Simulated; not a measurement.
# H₅N₃OW: inputs that go wrong

Aim: try 3 inputs for H₅N₃OW as typed, read how each ends, and find what has to change.

Method: the settings change from run to run; program: unnamed code, Gaussian basis.

### 1 The geometry

The geometry comes from an earlier relaxation with PBE0-D4 in a triple-zeta def2 set; it is a stationary point, not always the lowest conformer. W takes a core potential in def2 sets; no spin-orbit term is included.

SMILES `[NH]=[W](=[NH])([NH2])[OH]`, 10 atoms, charge 0, spin multiplicity 1.

Atoms are counted from 1 here; the program's logs count them from 0.

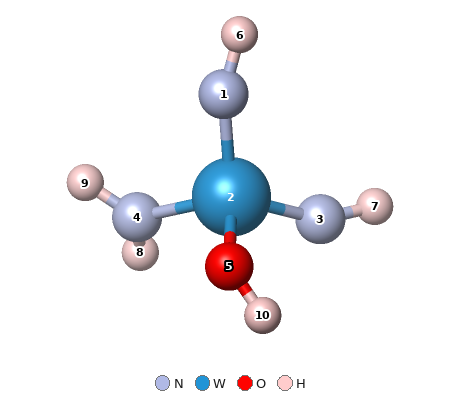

The geometry (nitrogen light blue, tungsten blue, oxygen red, hydrogen pink); atoms are numbered from 1 in the order of the file.

### 2 Try 1

Contents of in.yaml:

```yaml
crystal:
  periodic: [false, false, false]
  atoms:
    - {symbol: N, position_ang: [-1.341173, 0.328690, -1.244409]}
    - {symbol: W, position_ang: [0.043807, 0.181559, -0.180036]}
    - {symbol: N, position_ang: [1.253528, -0.979832, -0.696693]}
    - {symbol: N, position_ang: [-0.628385, -0.444046, 1.541689]}
    - {symbol: O, position_ang: [0.856719, 1.906715, -0.043562]}
    - {symbol: H, position_ang: [-1.930877, 0.160997, -2.042765]}
    - {symbol: H, position_ang: [1.656535, -1.677671, -1.301385]}
    - {symbol: H, position_ang: [-0.131869, -1.096957, 2.126559]}
    - {symbol: H, position_ang: [-1.590154, -0.350548, 1.826733]}
    - {symbol: H, position_ang: [1.811869, 1.971073, 0.013868]}
basis:
  gaussian: {orbitals: def2-TZVPP}
hamiltonian: {xc: {name: HF}}
correlation: {active_space: {window: {electrons: 6, orbitals: 2}}}
output: {forces: true}
```

The run is started by

```bash
$ dft run in.yaml --threads 4 --pin off --events-out ev --progress --plain --max-ram 10444MiB
```

Standard output:

```text
Functional definition: HF
  name "HF"
  cite "Fock, Z. Phys. 61, 126 (1930) doi:10.1007/BF01340294"
  parent pbe
  exchange = exact_x
  correlation = 0
1558 factors; integrals over basis functions are off by at most 1.1e-3 eV
mean field evaluation 1: about -8362.5111 eV, gradient 7.6e1 eV
mean field evaluation 2: about -8362.7317 eV, gradient 7.6e1 eV
mean field evaluation 4: about -8372.7824 eV, gradient 1.3e1 eV
mean field evaluation 8: about -8373.1683 eV, gradient 1.0e0 eV
mean field evaluation 16: about -8373.1716 eV, gradient 3.4e-6 eV
mean field -8373.17156018 eV, -307.7083792969 hartree, gradient 3.4e-6 eV, S^2 0.000000; 0 other end points of the search recorded, 0 dependent functions left out
reference -8373.17156018 eV, -307.7083792969 hartree; 24, 24 occupied and 226, 226 virtual orbitals, 1558 factors
Error: 6 electrons in 2 orbitals form no window around the highest filled level of the reference
```

Wall time 4.2 s (4 threads of Arm Neoverse N1, shared host); peak memory 0.62 GiB.

**Diagnosis.** The run stopped with an error. The active space doesn't fit the electrons. To mend it, choose a window whose electrons and orbitals fit the reference.

### 3 Try 2

Contents of in.yaml:

```yaml
crystal:
  periodic: [false, false, false]
  atoms:
    - {symbol: N, position_ang: [-1.341173, 0.328690, -1.244409]}
    - {symbol: W, position_ang: [0.043807, 0.181559, -0.180036]}
    - {symbol: N, position_ang: [1.253528, -0.979832, -0.696693]}
    - {symbol: N, position_ang: [-0.628385, -0.444046, 1.541689]}
    - {symbol: O, position_ang: [0.856719, 1.906715, -0.043562]}
    - {symbol: H, position_ang: [-1.930877, 0.160997, -2.042765]}
    - {symbol: H, position_ang: [1.656535, -1.677671, -1.301385]}
    - {symbol: H, position_ang: [-0.131869, -1.096957, 2.126559]}
    - {symbol: H, position_ang: [-1.590154, -0.350548, 1.826733]}
    - {symbol: H, position_ang: [1.811869, 1.971073, 0.013868]}
basis:
  gaussian: {orbitals: def2-TZVPD}
magnetization: {spin_polarized: true, initial_magnetization: 1}
hamiltonian: {xc: {name: RPBE}}
scf: {lower_state_search: light}
output: {forces: true}
```

The command is unchanged.

Standard output:

```text
Error: a molecule whose nuclei and cores have a total charge of 48 cannot have a net charge of 0 together with 1 unpaired electrons
```

Run time: 0.05 s. Hardware: 4 threads of Arm Neoverse N1, shared host.

What is wrong: The program refused the input. The number of unpaired electrons doesn't fit the electron count. Fix: make charge and initial_magnetization agree: an even electron count takes an even number of unpaired electrons.

### 4 Try 3

Contents of in.yaml:

```yaml
crystal:
  periodic: [false, false, false]
  atoms:
    - {symbol: N, position_ang: [-1.341173, 0.328690, -1.244409]}
    - {symbol: W, position_ang: [0.043807, 0.181559, -0.180036]}
    - {symbol: N, position_ang: [1.253528, -0.979832, -0.696693]}
    - {symbol: N, position_ang: [-0.628385, -0.444046, 1.541689]}
    - {symbol: O, position_ang: [0.856719, 1.906715, -0.043562]}
    - {symbol: H, position_ang: [-1.930877, 0.160997, -2.042765]}
    - {symbol: H, position_ang: [1.656535, -1.677671, -1.301385]}
    - {symbol: H, position_ang: [-0.131869, -1.096957, 2.126559]}
    - {symbol: H, position_ang: [-1.590154, -0.350548, 1.826733]}
    - {symbol: H, position_ang: [1.811869, 1.971073, 0.013868]}
basis:
  gaussian: {orbitals: def2-mTZVPP}
magnetization: {spin_polarized: true, initial_magnetization: 8}
hamiltonian: {xc: {name: PBEsol}, dispersion: d4}
```

Same command.

Standard output, shortened:

```text
Functional definition: PBEsol
  name "PBEsol"
  cite "Perdew et al., Phys. Rev. Lett. 100, 136406 (2008) doi:10.1103/PhysRevLett.100.136406"
  cite "Perdew, Burke & Ernzerhof, Phys. Rev. Lett. 77, 3865 (1996) doi:10.1103/PhysRevLett.77.3865"
  parent pbesol
[...]
1245 factors; their error is unknown
[...]
mean field -8375.69252926 eV, -307.8010232022 hartree, gradient 1.9e-6 eV, S^2 20.006970; 10 other end points of the search recorded, 0 dependent functions left out
reference -8375.69260154 eV, -307.8010258582 hartree; 28, 20 occupied and 129, 137 virtual orbitals, 1245 factors
Total energy: -8375.77253338 eV, -307.8039632991 hartree
```

Run time: 46 s. Hardware: 4 threads of Arm Neoverse N1, shared host; peak memory 0.47 GiB.

Diagnosis: The run converged, but a converged run isn't a right one. The spin is set far too high for this molecule. It asks for 8 unpaired electrons; the ground state has 0. Its energy belongs to an excited spin state, not the ground state. Fix: set initial_magnetization back to that of the ground state.

### 5 Summary

| try | level | ended | cause | time |
| --- | --- | --- | --- | --- |
| 1 | HF/def2-TZVPP | stopped by an error | the active space doesn't fit the electrons | 4.2 s |
| 2 | RPBE/def2-TZVPD | refused | the number of unpaired electrons doesn't fit the electron count | 0.05 s |
| 3 | PBEsol/def2-mTZVPP | converged | the spin is set far too high for this molecule | 46 s |

**Reading.** 1 stopped by an error, 1 refused, 1 converged. A refusal costs next to no computing time. The dangerous case is the input that converges on a wrong geometry, charge, spin, basis or grid: often only a look at the input shows it.
